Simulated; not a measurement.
# Tl on the Ba site in BaO: how the atoms around it move

Tl on the Ba site in BaO, a crystal with space group Fm3̄m: charge state −1, in a supercell of 54 atoms. The atoms were relaxed with r²SCAN.

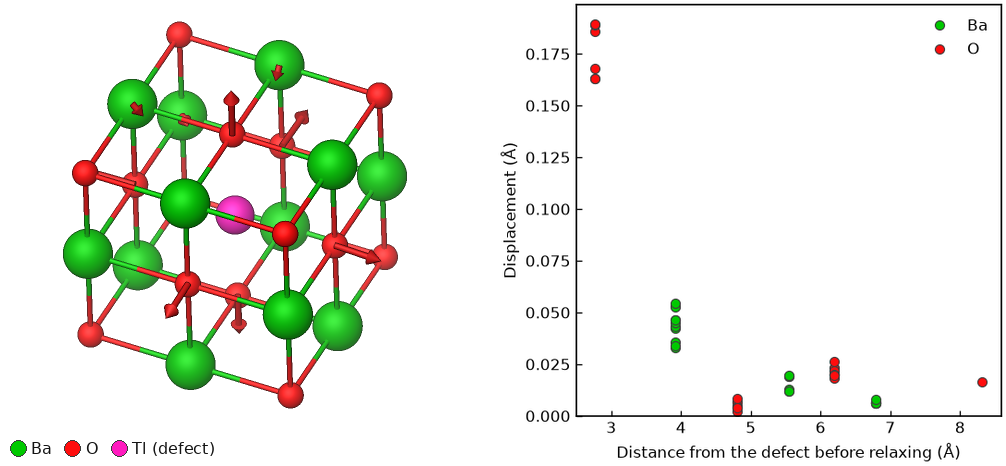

Left: the surroundings of the defect before relaxing, with arrows 8 times as long as the displacements. Right: how far each other atom moves.

The nearest neighbours of the Tl atom are six O. Their distance from it grows from 2.77 to 2.95 Å on average. They don't all do so alike: afterwards they lie between 2.90 and 2.99 Å away. The largest displacement of another atom is 0.19 Å; beyond 5.9 Å, half the shortest distance between a defect and its periodic image, no atom moves by more than 0.03 Å.

Measured cost: 2.9 min on 4 threads of Arm Neoverse V1, shared host (relaxation of atoms, r2SCAN, Ba26TlO27, 54 atoms, charge -1, k-mesh 1×1×1, cutoff 500 eV).
